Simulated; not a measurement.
Single-point calculation of Si2H5O3F

System: Si2H5O3F.
Method: RKS LC-wPBE/6-31++G**.

Some settings of this run were made unusual or wrong on purpose. The geometry comes from this level: PBE0-D4/def2-TZVP.

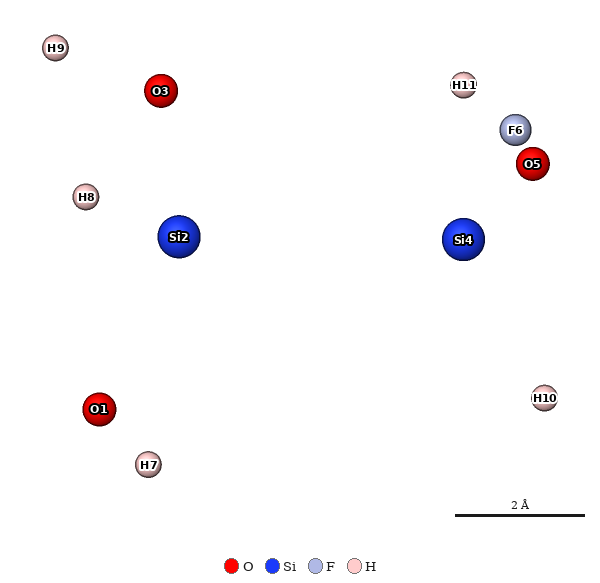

Figure 1. The structure as given in the input (ball-and-stick view, seen at a tilt; atoms are numbered from 1 in the order of the input). Sticks are drawn by distance; a stretched bond gets none, so the picture shows separate pieces.

Input:
```yaml
crystal:
  periodic: [false, false, false]
  atoms:
    - {symbol: O, position_ang: [-3.384615, -1.193463, 2.209949]}
    - {symbol: Si, position_ang: [-1.915864, 0.031844, -0.240957]}
    - {symbol: O, position_ang: [-1.192491, 3.051735, 0.147642]}
    - {symbol: Si, position_ang: [2.195005, -1.541410, -0.889764]}
    - {symbol: O, position_ang: [4.126115, 0.481883, 0.434832]}
    - {symbol: F, position_ang: [2.696247, -1.730009, -3.870407]}
    - {symbol: H, position_ang: [-2.472994, -1.344605, 3.767912]}
    - {symbol: H, position_ang: [-3.760959, -0.285231, -2.327684]}
    - {symbol: H, position_ang: [-2.534105, 4.270270, 0.184341]}
    - {symbol: H, position_ang: [2.820176, -4.053035, 0.176553]}
    - {symbol: H, position_ang: [3.546883, 2.204117, 0.446513]}
basis:
  gaussian: {orbitals: "6-31++G**", nuclear_model: gaussian}
hamiltonian: {xc: {name: LC-wPBE}}
```

Hardware: 4 threads of Arm Neoverse V2, 23 GiB of memory available, shared host.

Run as:
```bash
dft run in.yaml --threads 4 --pin off --events-out ev --progress --plain --max-ram 10444MiB
```

Log:
```
Functional definition: LC-wPBE
  name "LC-wPBE"
  cite "Vydrov & Scuseria, J. Chem. Phys. 125, 234109 (2006) doi:10.1063/1.2409292"
  cite "Heyd & Scuseria, J. Chem. Phys. 120, 7274 (2004) doi:10.1063/1.1668634"
  cite "Ernzerhof & Perdew, J. Chem. Phys. 109, 3313 (1998) doi:10.1063/1.476928"
  cite "Perdew, Burke & Ernzerhof, Phys. Rev. Lett. 77, 3865 (1996) doi:10.1103/PhysRevLett.77.3865"
  parent pbe
  parameter omega = 0.4/bohr
  exchange = pbe_x_sr(omega) + exact_x_lr(omega)
  correlation = pbe_c
1396 factors; their error is unknown
540 factors; integrals over basis functions are off by at most 6.3e-5 eV
mean field evaluation 1: about -24594.3203 eV, gradient 1.3e2 eV
mean field evaluation 2: about -24080.6410 eV, gradient 3.1e2 eV
mean field evaluation 4: about -24533.7866 eV, gradient 1.6e2 eV
mean field evaluation 8: about -24620.8383 eV, gradient 7.6e1 eV
mean field evaluation 16: about -24643.5535 eV, gradient 7.9e-3 eV
mean field evaluation 32: about -24642.4029 eV, gradient 1.5e1 eV
mean field -24643.55348232 eV, -905.6338864749 hartree, gradient 3.5e-5 eV, S^2 0.000000; 6 other end points of the search recorded, 0 dependent functions left out
reference -24643.55348234 eV, -905.6338864757 hartree; 33, 33 occupied and 119, 119 virtual orbitals, 1396 factors
Total energy: -24643.55348234 eV, -905.6338864757 hartree
```

What the run reported:

| quantity | value |
| --- | --- |
| outcome | converged |
| total energy | −24643.5535 eV |
| SCF solution under orbital rotations | stable |
| wall time | 7 s (CPU time 26 s) |
| peak memory | 0.41 GiB |

Diagnosis:

This input holds a deliberate fault: the coordinates are scaled as if typed in the wrong unit. The run converged all the same; its numbers are those of the faulty input and shouldn't be used.
